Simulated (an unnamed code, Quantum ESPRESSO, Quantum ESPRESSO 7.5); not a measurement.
# Work function of Pt(111), 5 layers

How much energy does it take to lift an electron out of Pt(111), 5 layers, and how far do the settings matter?

Calculated with Quantum ESPRESSO 7.5; plane-wave DFT, PBE, GBRV ultrasoft pseudopotentials (geometry and cross-check by the unnamed code with PAW datasets; geometry under PBE).

**What experiment says.**

For Pt (clean (111) face), “Anisotropic work function of elemental crystals” (2019, arxiv:1902.07811) quotes earlier work: work function (clean (111) face) 5.91 eV.

This is a report of a sequence of runs, with most program output left out.

### 1. Set-up

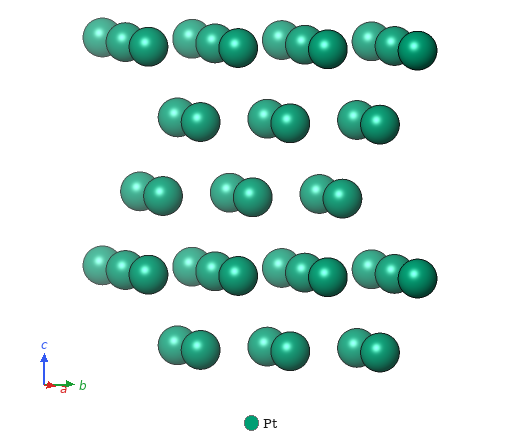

The cell as given, from the side, with the c axis up (platinum teal). 2×3×1 cells are drawn. Some periodic images of atoms are drawn too.

The cell holds 5 atoms: 5 Pt. Cell: a = 2.772 Å, b = 2.772 Å, c = 25.053 Å, α = 90.0°, β = 90.0°, γ = 60.0°. It derives from Pt. Vacuum lies along c.

### 2. Geometry from the unnamed code

A relaxation in the unnamed code fixes the structure of this slab for the runs on it.

The input, input.yaml:

```yaml
crystal:
  lattice:
    - [2.7718585823, 0.0, 0.0]
    - [1.3859292911, 2.4004999479, 0.0]
    - [0.0, 0.0, 25.0528522209]
  atoms:
    - { symbol: Pt, position: [0.6666666667, 0.6666666667, 0.3193249188] }
    - { symbol: Pt, position: [0.0, 0.0, 0.4096624594] }
    - { symbol: Pt, position: [0.3333333333, 0.3333333333, 0.5] }
    - { symbol: Pt, position: [0.6666666667, 0.6666666667, 0.5903375406] }
    - { symbol: Pt, position: [0.0, 0.0, 0.6806750812] }
kpoints:
  mp_grid: { grid: [12, 12, 1] }
hamiltonian:
  xc: pbe
scf:
  occupations: { method: fermi_dirac, width: 0.1 }
  convergence: { dr2_threshold: 1.0e-08 }
efield:
  axis: 3
  dipole_correction: true
  ramp_position: 0.97
  ramp_width: 0.04
relax:
  f_tol: 0.01
  constraints: [{ sites: [2] }]
output:
  write_potential: true
  write_density: true
  volumetric_format: npy
```

Run with:

```console
$ dft run input.yaml --threads 4 --pin off --max-ram 8192MiB --backend cpu --events-out ev --progress --plain --runs-dir out
```

Wall time 13 s (4 threads of Intel Xeon Platinum 8488C (Sapphire Rapids), shared host); peak memory 0.62 GiB; 49 s of CPU time.

The steps of the relaxation:

| step | energy less that of the first step (eV) | largest force component (eV/Å) |
| --- | --- | --- |
| 1 | 0.0000 | 0.5461 |
| 2 | -0.0392 | 0.2982 |
| 3 | -0.0567 | 0.0563 |
| 4 | -0.0572 | 0.0016 |

Forces are held to the 6 operations that the run works with; a distortion that breaks them can't arise in this run.

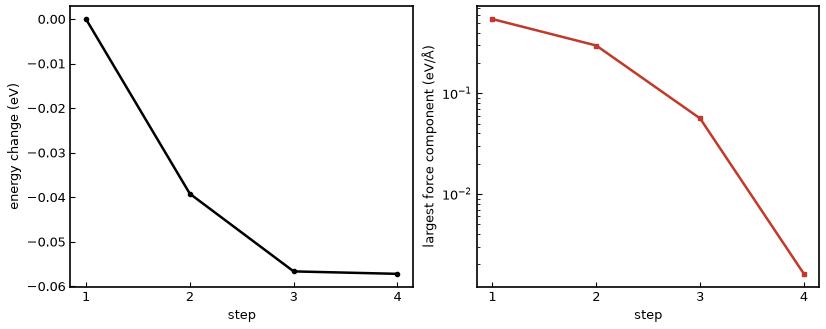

Energy and largest force along the relaxation.

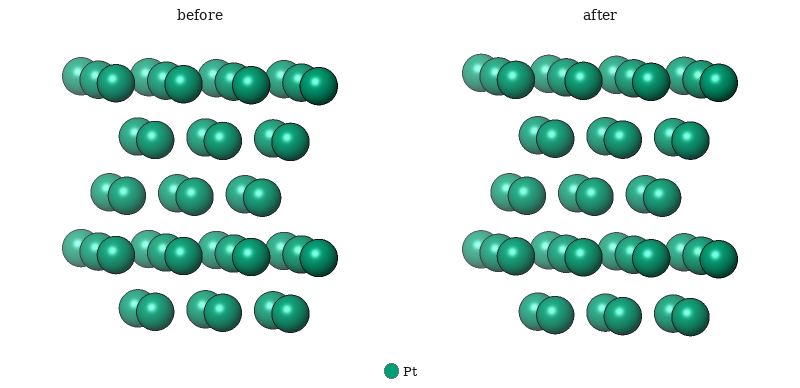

The structure before and after the relaxation, drawn at the same scale.

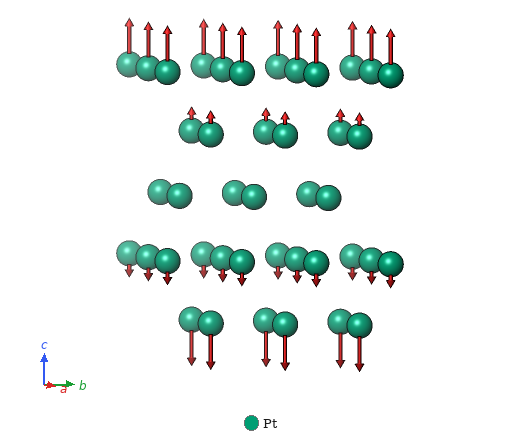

Displacements in the relaxation, exaggerated; the longest in the cell stands for 0.13 Å. 2×3×1 cells are drawn. Some periodic images of atoms are drawn too.

The atoms that moved most (Å):

| atom | dx | dy | dz | length |
| --- | --- | --- | --- | --- |
| Pt5 | 0.000 | 0.000 | 0.131 | 0.131 |
| Pt1 | 0.000 | 0.000 | -0.131 | 0.131 |
| Pt4 | 0.000 | 0.000 | 0.050 | 0.050 |
| Pt2 | 0.000 | 0.000 | -0.050 | 0.050 |

Final coordinates:

```xyz
5
Lattice="2.7719 0.0000 0.0000 1.3859 2.4005 0.0000 0.0000 0.0000 25.0529" Properties=species:S:1:pos:R:3
Pt    2.7719    1.6003    7.8689
Pt    0.0000    0.0000   10.2130
Pt    1.3859    0.8002   12.5264
Pt    2.7719    1.6003   14.8398
Pt    0.0000    0.0000   17.1839
```

The relaxation lowers the energy by 11 meV an atom. Held were the atoms numbered 3; the forces quoted are those on the free ones.

This step gave:

- free energy: -62614.0413 eV
- energy at zero smearing: -62613.8934 eV
- smearing term TS: 0.2958 eV
- Fermi energy: 7.384 eV
- symmetry operations: 6
- work function of the upper face: 5.729 eV
- work function of the lower face: 5.729 eV
- dipole along the normal: -1.19e-5 e·Å

### 3. SCF with pw.x

One self-consistent run gives the Fermi level and the density from which pp.x builds the potential.

Level of this step: plane-wave DFT, PBE, GBRV ultrasoft pseudopotentials (Quantum ESPRESSO 7.5).

The input, scf.in:

```
&control
  prefix = 'scf'
  outdir = './out'
  pseudo_dir = './pseudo'
  calculation = 'scf'
  tprnfor = .true.
/
&system
  ibrav = 0
  nat = 5
  ntyp = 1
  ecutwfc = 40
  ecutrho = 200
  occupations = 'smearing'
  smearing = 'mv'
  degauss = 0.02
/
&electrons
  conv_thr = 1e-07
  mixing_beta = 0.4
  electron_maxstep = 120
  mixing_mode = 'local-TF'
/
ATOMIC_SPECIES
  Pt  195.0840  pt_pbe_v1.4.uspp.F.UPF
CELL_PARAMETERS angstrom
  2.77185858225975 0.00000000002887 0.00000000000000
  1.38592929110487 2.40049994794929 0.00000000000000
  0.00000000000000 0.00000000000000 25.05285222090000
ATOMIC_POSITIONS crystal
  Pt  0.666666666667 0.666666666667 0.314092404778
  Pt  0.000000000000 -0.000000000000 0.407658764096
  Pt  0.333333333333 0.333333333333 0.500000000000
  Pt  0.666666666667 0.666666666667 0.592341264546
  Pt  -0.000000000000 0.000000000000 0.685907670276
K_POINTS automatic
  12 12 1 0 0 0
```

Run with:

```console
$ OMP_NUM_THREADS=1 mpirun -n 4 pw.x -nk 4 -in scf.in > scf.out
```

Read from the output:

| Quantity | Value |
| --- | --- |
| free energy | -14332.0443 eV |
| Fermi energy | 7.003 eV |

The run needed 15 iterations to bring the estimated error under 1e-07 Ry; the largest force on any atom, held or free, is 0.05 eV/Å.

### 4. Potential by pp.x

The vacuum level is read from the electrostatic potential (plot_num = 11), averaged over planes.

The input, pot.in:

```
&inputpp
  prefix = 'scf'
  outdir = './out'
  filplot = 'pot.dat'
  plot_num = 11
/
```

Run with:

```console
$ OMP_NUM_THREADS=1 mpirun -n 4 pp.x -in pot.in > pot.out
```

Numbers from this step:

```
work function of the upper face                                       : 5.738 eV
slope of the potential above                                          : 1.63e-4 eV/Å
upper vacuum line continued to the top atoms, over the Fermi level    : 5.738 eV
work function of the lower face                                       : 5.738 eV
slope of the potential below                                          : -1.59e-4 eV/Å
lower vacuum line continued to the bottom atoms, over the Fermi level : 5.737 eV
```

The potential energy, planar mean oscillates, so the rows of the table below give means over windows of 2.32 Å about each position, cut where the curve ends. Its maxima inside the range that stand out by 2 % of the span (Å: eV): 9.0: 0.489, 11.4: -0.0286, 13.7: -0.0282, 16.0: 0.490. Its minima: 7.9: -25.0, 10.2: -25.3, 12.5: -25.4, 14.8: -25.3, 17.2: -25.0.

Electrostatic potential energy of an electron; zero at the Fermi level. The potential energy, planar mean by z; means over each step:

| z (Å) | potential energy, planar mean (eV) |
| --- | --- |
| 1.16 | 5.74 |
| 3.48 | 5.74 |
| 5.80 | 4.84 |
| 8.12 | -11.4 |
| 10.44 | -11.9 |
| 12.76 | -12.0 |
| 15.08 | -11.8 |
| 17.40 | -10.9 |
| 19.72 | 5.50 |
| 22.04 | 5.74 |
| 24.36 | 5.74 |

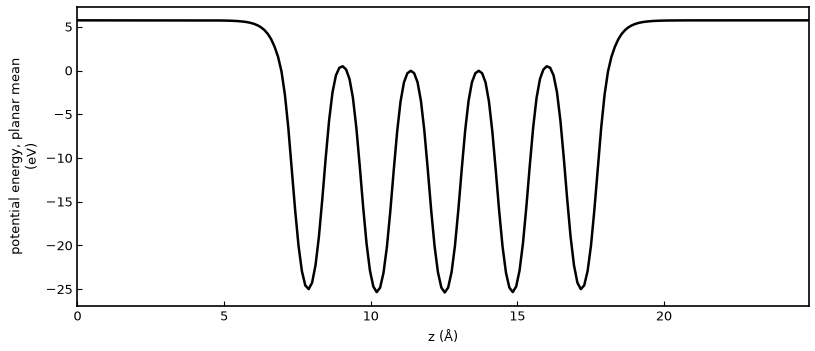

Potential energy, planar mean, plotted against z.

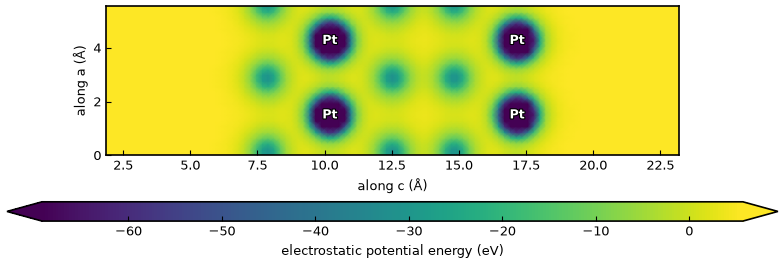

Electrostatic potential energy in the ca plane at fractional y = 0.000, with atoms of Pt within 0.2 Å of it. With pseudopotentials it is smooth inside the atoms' cores, unlike the true potential. The map starts off the cell's origin, so that atoms lie inside it. The far vacuum is left out of the map.

The vacuum is flat to 0.2 meV/Å, so its level is well defined. Inside the slab the curve depends on the local part of the pseudopotentials; only the vacuum level has a meaning of its own.

### 5. Macroscopic average

average.x takes the planar mean and smooths it over a window of one repeat.

The input, avg.in:

```
1
pot.dat
1.0
443
3
4.2768528360
```

Run with:

```console
$ OMP_NUM_THREADS=1 average.x < avg.in > avg.out
```

This step gave:

- average.x's running mean inside the slab, on the run's own zero: -4.967 eV
- mean potential by an exact Fourier window inside the slab, on the run's own zero: -4.959 eV

The potential energy (planar mean) oscillates, so the rows of the table below give means over windows of 2.32 Å about each position, cut where the curve ends. Its maxima inside the range that stand out by 2 % of the span (Å: eV): 9.0: 0.487, 11.4: -0.0286, 13.6: -0.0921, 16.1: 0.475. Its minima: 7.9: -24.9, 10.2: -25.3, 12.6: -25.3, 14.9: -25.3, 17.2: -25.0.

Electrostatic potential energy of an electron; zero at the Fermi level; window 2.2632 Å. Table of potential energy by z; means over each step:

| z (Å) | planar mean (eV) | running mean (eV) |
| --- | --- | --- |
| 1.16 | 5.74 | 5.74 |
| 3.48 | 5.74 | 5.73 |
| 5.80 | 4.85 | 3.04 |
| 8.12 | -11.4 | -10.7 |
| 10.44 | -11.9 | -11.8 |
| 12.76 | -12.0 | -12.0 |
| 15.08 | -11.8 | -11.7 |
| 17.40 | -10.9 | -9.13 |
| 19.72 | 5.50 | 4.81 |
| 22.04 | 5.74 | 5.74 |
| 24.36 | 5.74 | 5.74 |

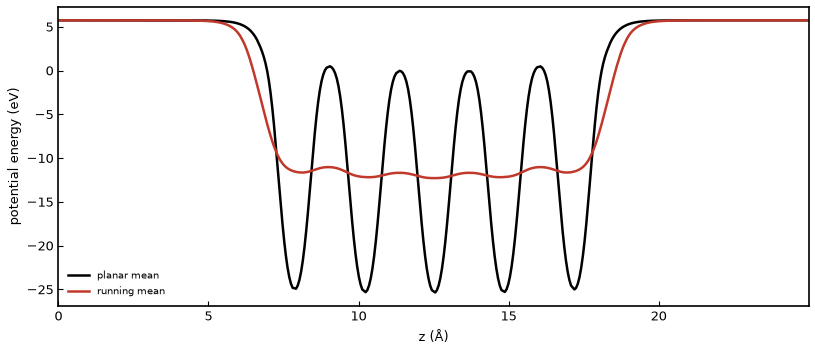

Potential energy, plotted against z.

Where the running mean is not flat inside, average.x's window, rounded to the grid, doesn't match the spacings there.

### 6. Density by pp.x

The density shows how far the electrons spill into the vacuum.

The input, rho.in:

```
&inputpp
  prefix = 'scf'
  outdir = './out'
  filplot = 'rho.dat'
  plot_num = 0
/
```

Run with:

```console
$ OMP_NUM_THREADS=1 mpirun -n 4 pp.x -in rho.in > rho.out
```

This step gave:

| Quantity | Value |
| --- | --- |
| electrons by integration | 80.00 e |

The valence density, planar mean oscillates, so the rows of the table below give means over windows of 1 Å about each position, cut where the curve ends. Its maxima inside the range that stand out by 2 % of the span (Å: e/Å³): 7.7: 1.80, 8.1: 1.80, 10.0: 1.82, 10.4: 1.82, 12.3: 1.82, 12.8: 1.82, 14.6: 1.82, 15.1: 1.82, 16.9: 1.80, 17.4: 1.80. Its minima: 7.9: 1.67, 9.0: 0.286, 10.2: 1.68, 11.4: 0.299, 12.5: 1.69, 13.7: 0.299, 14.8: 1.68, 16.0: 0.286, 17.2: 1.67.

Mean over planes. Table of valence density, planar mean by z; means over each step:

| z (Å) | valence density, planar mean (e/Å³) |
| --- | --- |
| 4 | 8.1e-5 |
| 5 | 0.00137 |
| 6 | 0.0241 |
| 7 | 0.543 |
| 8 | 1.59 |
| 9 | 0.424 |
| 10 | 1.52 |
| 11 | 0.742 |
| 12 | 1.12 |
| 13 | 1.19 |
| 14 | 0.667 |
| 15 | 1.58 |
| 16 | 0.422 |
| 17 | 1.55 |
| 18 | 0.623 |
| 19 | 0.0285 |
| 20 | 0.00158 |
| 21 | 9.4e-5 |

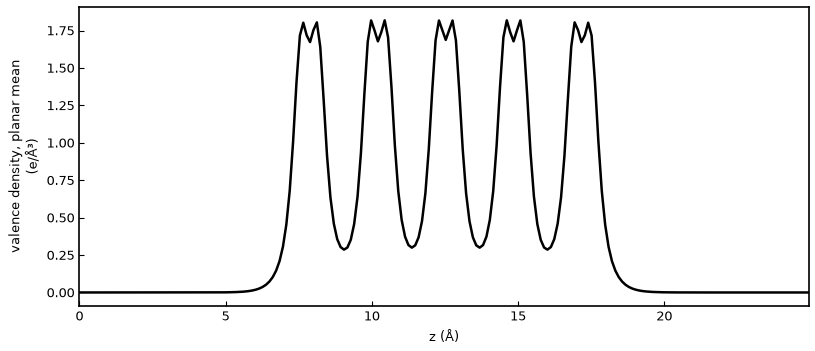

Valence density, planar mean against z.

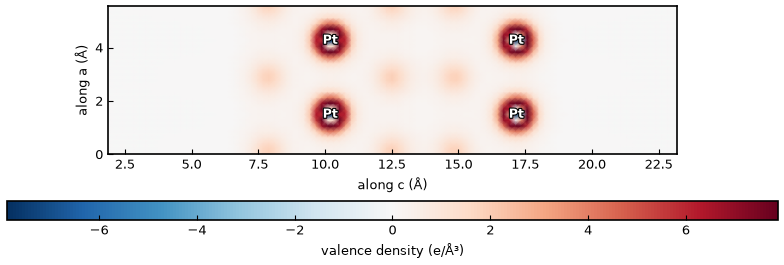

Valence density in the ca plane at fractional y = 0.000, with atoms of Pt within 0.2 Å of it. It is the smooth field of the valence electrons, not physical close to the nuclei. The map starts off the cell's origin, so that atoms lie inside it. The far vacuum is left out of the map.

The density integrates to 80.000 electrons, as the 80 of the input ask.

### 7. Projected density of states

projwfc.x splits the states by atom and orbital; the spilling says how much the atomic basis misses.

The input, pdos.in:

```
&projwfc
  prefix = 'scf'
  outdir = './out'
  filpdos = 'pdos'
  Emin = -0.997
  Emax = 11.003
  DeltaE = 0.1
  ngauss = 0
  degauss = 0.01
/
```

Run with:

```console
$ OMP_NUM_THREADS=1 mpirun -n 4 projwfc.x -in pdos.in > pdos.out
```

This step gave:

```
spilling of the projection : 7.00e-4
```

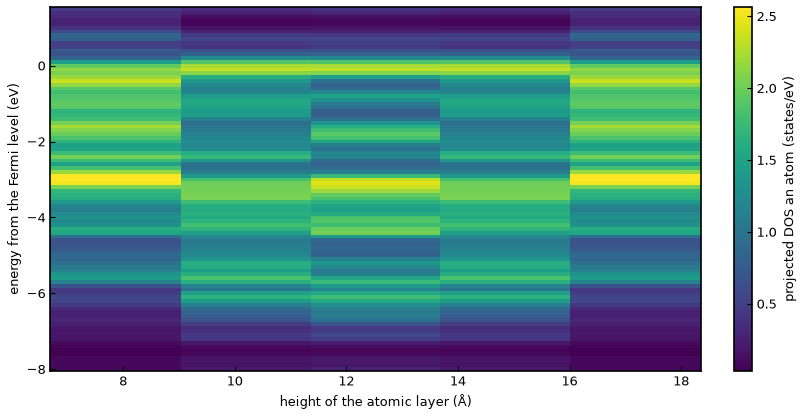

Projected DOS an atom over height of the atomic layer and energy from the Fermi level. Columns are the atomic layers from the bottom up.

The atomic orbitals miss 0.1 % of the occupied states; for empty states the projections can miss much more.

### 8. SCF with pw.x: open boundaries by the effective screening medium

Open boundaries by another road: assume_isolated = 'esm' with bc1, the slab centred on z = 0.

esm.in, as its differences from the input of step 3:

```diff
@@ -1,3 +1,3 @@
 &control
-  prefix = 'scf'
+  prefix = 'esm'
   outdir = './out'
@@ -16,2 +16,4 @@
   degauss = 0.02
+  assume_isolated = 'esm'
+  esm_bc = 'bc1'
 /
@@ -30,7 +32,7 @@
 ATOMIC_POSITIONS crystal
-  Pt  0.666666666667 0.666666666667 0.314092404778
-  Pt  0.000000000000 -0.000000000000 0.407658764096
-  Pt  0.333333333333 0.333333333333 0.500000000000
-  Pt  0.666666666667 0.666666666667 0.592341264546
-  Pt  -0.000000000000 0.000000000000 0.685907670276
+  Pt  0.666666666667 0.666666666667 -0.185907632749
+  Pt  0.000000000000 -0.000000000000 -0.092341273431
+  Pt  0.333333333333 0.333333333333 -0.000000037527
+  Pt  0.666666666667 0.666666666667 0.092341227019
+  Pt  -0.000000000000 0.000000000000 0.185907632749
 K_POINTS automatic
```

Run with:

```console
$ OMP_NUM_THREADS=1 mpirun -n 4 pw.x -nk 4 -in esm.in > esm.out
```

This step gave:

| Property | Result |
| --- | --- |
| free energy | -14332.0442 eV |
| Fermi energy | -5.738 eV |
| vacuum line at the lower end of the cell, over the Fermi level | 5.737 eV |
| vacuum line at the upper end of the cell, over the Fermi level | 5.738 eV |

The potential energy, planar mean oscillates, so the rows of the table below give means over windows of 2.32 Å about each position, cut where the curve ends. Its maxima inside the range that stand out by 2 % of the span (Å: eV): -3.5: 0.488, -1.2: -0.0273, 1.2: -0.0269, 3.5: 0.489. Its minima: -4.6: -25.0, -2.3: -25.3, 0.0: -25.4, 2.3: -25.3, 4.6: -25.0.

Electrostatic potential energy of an electron; zero at the Fermi level. Table of potential energy, planar mean by z; means over each step:

| z (Å) | potential energy, planar mean (eV) |
| --- | --- |
| -11.37 | 5.74 |
| -9.05 | 5.74 |
| -6.73 | 4.85 |
| -4.41 | -11.4 |
| -2.09 | -11.9 |
| 0.23 | -12.0 |
| 2.55 | -11.8 |
| 4.87 | -10.9 |
| 7.19 | 5.50 |
| 9.51 | 5.74 |
| 11.83 | 5.74 |

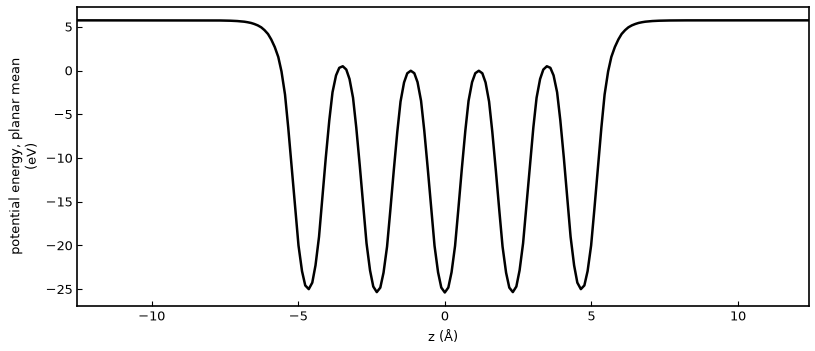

Potential energy, planar mean, plotted against z.

The vacuum levels are read from the outermost 0.7 Å of the cell on either side.

The run needed 22 iterations to bring the estimated error under 1e-07 Ry; the largest force on any atom, held or free, is 0.04 eV/Å.

The upper level is 5.738 eV against 5.738 eV from the periodic run.

### 9. Ground state: RPBE, GBRV ultrasoft

The geometry stays; functional or pseudopotentials change.

Level of this step: plane-wave DFT, RPBE, GBRV ultrasoft pseudopotentials made under PBE (Quantum ESPRESSO 7.5). input_dft overrides the functional of the files.

The input, gbrv-rpbe.in:

```
&control
  prefix = 'gbrv-rpbe'
  outdir = './out'
  pseudo_dir = './pseudo'
  calculation = 'scf'
  tprnfor = .true.
/
&system
  ibrav = 0
  nat = 5
  ntyp = 1
  ecutwfc = 40
  ecutrho = 200
  input_dft = 'rpbe'
  occupations = 'smearing'
  smearing = 'mv'
  degauss = 0.02
/
&electrons
  conv_thr = 1e-07
  mixing_beta = 0.4
  electron_maxstep = 120
  mixing_mode = 'local-TF'
/
ATOMIC_SPECIES
  Pt  195.0840  pt_pbe_v1.4.uspp.F.UPF
CELL_PARAMETERS angstrom
  2.77185858225975 0.00000000002887 0.00000000000000
  1.38592929110487 2.40049994794929 0.00000000000000
  0.00000000000000 0.00000000000000 25.05285222090000
ATOMIC_POSITIONS crystal
  Pt  0.666666666667 0.666666666667 0.314092404778
  Pt  0.000000000000 -0.000000000000 0.407658764096
  Pt  0.333333333333 0.333333333333 0.500000000000
  Pt  0.666666666667 0.666666666667 0.592341264546
  Pt  -0.000000000000 0.000000000000 0.685907670276
K_POINTS automatic
  12 12 1 0 0 0
```

Run with:

```console
$ OMP_NUM_THREADS=1 mpirun -n 4 pw.x -nk 4 -in gbrv-rpbe.in > gbrv-rpbe.out
```

This step gave:

```
free energy  : -14335.8977 eV
Fermi energy : 7.128 eV
```

### 10. Electrostatic potential

The input, gbrv-rpbe.pot.in:

```
&inputpp
  prefix = 'gbrv-rpbe'
  outdir = './out'
  filplot = 'gbrv-rpbe.pot.dat'
  plot_num = 11
/
```

Run with:

```console
$ OMP_NUM_THREADS=1 mpirun -n 4 pp.x -in gbrv-rpbe.pot.in > gbrv-rpbe.pot.out
```

Read from the output:

- work function of the upper face: 5.571 eV
- slope of the potential above: 1.81e-4 eV/Å
- upper vacuum line continued to the top atoms, over the Fermi level: 5.570 eV
- work function of the lower face: 5.570 eV
- slope of the potential below: -1.71e-4 eV/Å
- lower vacuum line continued to the bottom atoms, over the Fermi level: 5.569 eV

The upper face goes from 5.738 eV (PBE, GBRV) to 5.571 eV, a change of -0.168 eV.

### 11. Ground state: Wu-Cohen, GBRV ultrasoft

Level of this step: plane-wave DFT, Wu-Cohen, GBRV ultrasoft pseudopotentials made under PBE (Quantum ESPRESSO 7.5). input_dft overrides the functional of the files.

gbrv-wc.in, as its differences from the input of step 9:

```diff
@@ -1,3 +1,3 @@
 &control
-  prefix = 'gbrv-rpbe'
+  prefix = 'gbrv-wc'
   outdir = './out'
@@ -13,3 +13,3 @@
   ecutrho = 200
-  input_dft = 'rpbe'
+  input_dft = 'wc'
   occupations = 'smearing'
```

Run with:

```console
$ OMP_NUM_THREADS=1 mpirun -n 4 pw.x -nk 4 -in gbrv-wc.in > gbrv-wc.out
```

Numbers from this step:

* free energy: -14323.0712 eV
* Fermi energy: 6.870 eV

### 12. Potential by pp.x

The input, gbrv-wc.pot.in:

```
&inputpp
  prefix = 'gbrv-wc'
  outdir = './out'
  filplot = 'gbrv-wc.pot.dat'
  plot_num = 11
/
```

Run with:

```console
$ OMP_NUM_THREADS=1 mpirun -n 4 pp.x -in gbrv-wc.pot.in > gbrv-wc.pot.out
```

This step gave:

```
work function of the upper face                                       : 5.864 eV
slope of the potential above                                          : 1.42e-4 eV/Å
upper vacuum line continued to the top atoms, over the Fermi level    : 5.864 eV
work function of the lower face                                       : 5.864 eV
slope of the potential below                                          : -1.45e-4 eV/Å
lower vacuum line continued to the bottom atoms, over the Fermi level : 5.863 eV
```

The upper face goes from 5.738 eV (PBE, GBRV) to 5.864 eV, a change of +0.126 eV.

(Part 1 of 2 ends here.)

[Logs are printed without paths, hosts, clocks, repeated set-up lines and the standing remarks that a program may print on its own settings, such as how far it seeks lower states.]

[Hosts, paths, dates, database ids (printed as entryN), source tags and the programs' standing remarks are cut or masked in the printed files.]

[Maps of the electrostatic potential energy from the unnamed code leave out the sawtooth potential of an applied field or a dipole correction, so their vacuum need not be flat; planar profiles and work functions include it.]
